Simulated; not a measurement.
# Single-point calculation of Mg5Si3 (charge −1)

Mg5Si3, charge −1, multiplicity 2, computed with UKS PBE-D4/def2-SVP.

The geometry comes from this level: r2SCAN-D4/def2-SVPD.

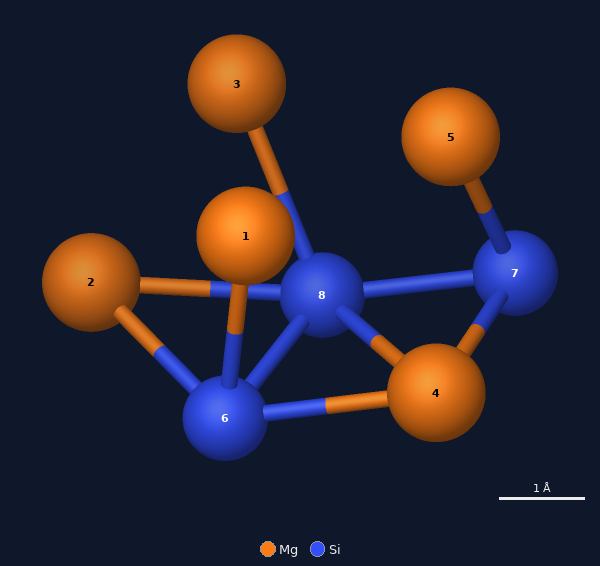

*The input geometry (ball-and-stick view, seen at a tilt; atoms are numbered from 1 in the order of the input). Sticks mark near contacts.*

Bond lengths as drawn: Mg–Si 2.62 to 2.81 Å and Si–Si 2.31 to 2.38 Å.

**Input**
```yaml
crystal:
  periodic: [false, false, false]
  atoms:
    - {symbol: Mg, position_ang: [1.825608, 0.467313, 0.852285]}
    - {symbol: Mg, position_ang: [0.440373, -2.791268, 0.642399]}
    - {symbol: Mg, position_ang: [-0.723695, -0.583808, 2.247242]}
    - {symbol: Mg, position_ang: [0.565495, 1.322732, -1.807858]}
    - {symbol: Mg, position_ang: [-0.509983, 2.140420, 0.923840]}
    - {symbol: Si, position_ang: [1.315178, -1.123252, -1.252951]}
    - {symbol: Si, position_ang: [-2.012288, 1.253247, -1.095816]}
    - {symbol: Si, position_ang: [-0.900687, -0.685385, -0.509142]}
basis:
  gaussian: {orbitals: def2-SVP, initial_orbitals: start.molden}
total_charge: -1
magnetization: {spin_polarized: true, initial_magnetization: 1}
hamiltonian: {xc: pbe, dispersion: d4}
output: {orbitals: {seedname: orbitals}}
```

Run on 4 threads of Arm Neoverse V1, 23 GiB of memory available, shared host.

Launch command:
```bash
dft run in.yaml --threads 4 --pin off --events-out ev --progress --plain --max-ram 4787MiB
```

**Output**
```
Functional definition: PBE
  name "PBE"
  cite "Perdew, Burke & Ernzerhof, Phys. Rev. Lett. 77, 3865 (1996) doi:10.1103/PhysRevLett.77.3865"
  parent pbe
  parameter kappa = 0.804
  parameter beta = 0.06672455060314922
  exchange = pbe_x(kappa = kappa, mu = beta*pi^2/3)
  correlation = pbe_c(beta = beta)
1483 factors; their error is unknown
mean field evaluation 1: about -50811.7588 eV, gradient 5.7e0 eV
mean field evaluation 2: about -50811.9454 eV, gradient 2.4e-1 eV
mean field evaluation 4: about -50811.7928 eV, gradient 1.3e-2 eV
mean field evaluation 8: about -50808.8008 eV, gradient 1.7e1 eV
mean field evaluation 16: about -50811.9482 eV, gradient 1.9e-1 eV
mean field evaluation 32: about -50811.7928 eV, gradient 7.8e-5 eV
mean field evaluation 64: about -50810.9775 eV, gradient 3.3e0 eV
mean field evaluation 96: about -50811.7463 eV, gradient 1.3e0 eV
mean field -50811.79281743 eV, -1867.2989445702 hartree, gradient 3.7e-5 eV, S^2 0.762834; 9 other end points of the search recorded, 0 dependent functions left out
reference -50811.79286251 eV, -1867.2989462271 hartree; 52, 51 occupied and 92, 93 virtual orbitals, 1483 factors
Total energy: -50812.30101025 eV, -1867.3176203119 hartree
```

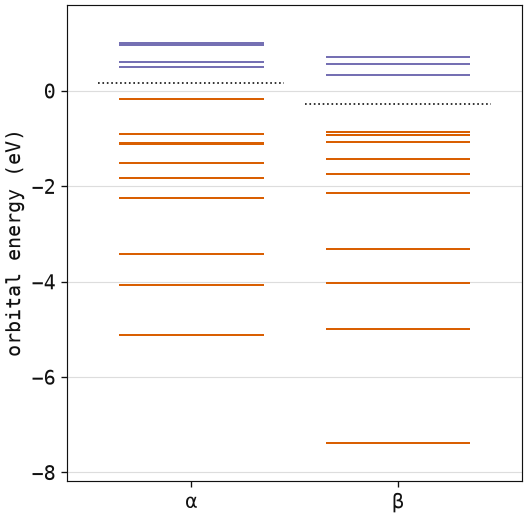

*Orbital energies near the frontier for α and β spins; the dotted line parts filled from empty levels, and levels within 0.02 eV of each other stand side by side.*

α: highest filled −0.18 eV, lowest empty 0.51 eV, 0.69 eV apart; β: highest filled −0.86 eV, lowest empty 0.33 eV, 1.19 eV apart.

**Key numbers**

- outcome: converged
- total energy: −50812.3010 eV
- mean-field energy: −50811.7929 eV
- dispersion energy: −0.5081 eV
- ⟨S²⟩: 0.763
- SCF solution under orbital rotations: stable
- HOMO (either spin): −0.18 eV
- LUMO (either spin): 0.33 eV
- wall time: 26 s (CPU time 98 s)
- peak memory: 0.5 GiB
